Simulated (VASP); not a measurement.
# Bands of ZnSe along high-symmetry lines, by element

Stilleite (ZnSe), cubic, space group F4̄3m (No. 216); a = 5.668 Å. Calculated in VASP with the LDA functional (a plane-wave cutoff of 350 eV and 6 × 6 × 6 k-points). The size of the dots shows how much of each state lies on each element, as shares of the weight projected on atoms.

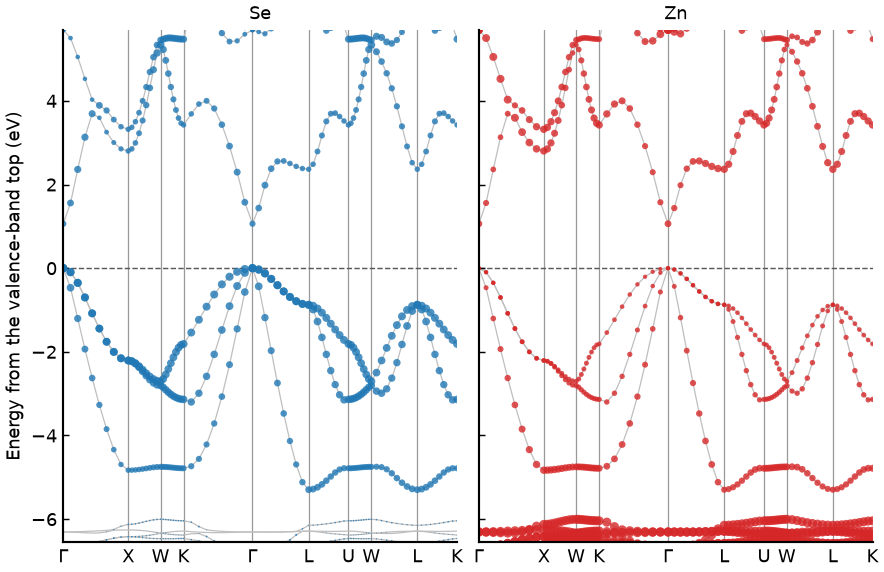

At the valence-band top, at Γ, 79 % of the weight lies on Se and 21 % on Zn. At the conduction-band bottom, at Γ, 55 % of the weight lies on Zn and 45 % on Se. Both band edges lie at Γ on this path. The smallest gap on the path, 1.06 eV, is a vertical one to within 0.01 eV. Gaps from LDA tend to fall short of measured ones, often by a third or more. The run leaves out spin–orbit coupling, which splits some of these bands by up to a few tenths of an eV.

Cost of the run (VASP, SCF and bands, LDA, ZnSe, 2 atoms, k-mesh 6×6×6, cutoff 350 eV): 3.2 s of wall time on 4 MPI ranks of Intel Xeon 6975P-C (Granite Rapids), shared host.
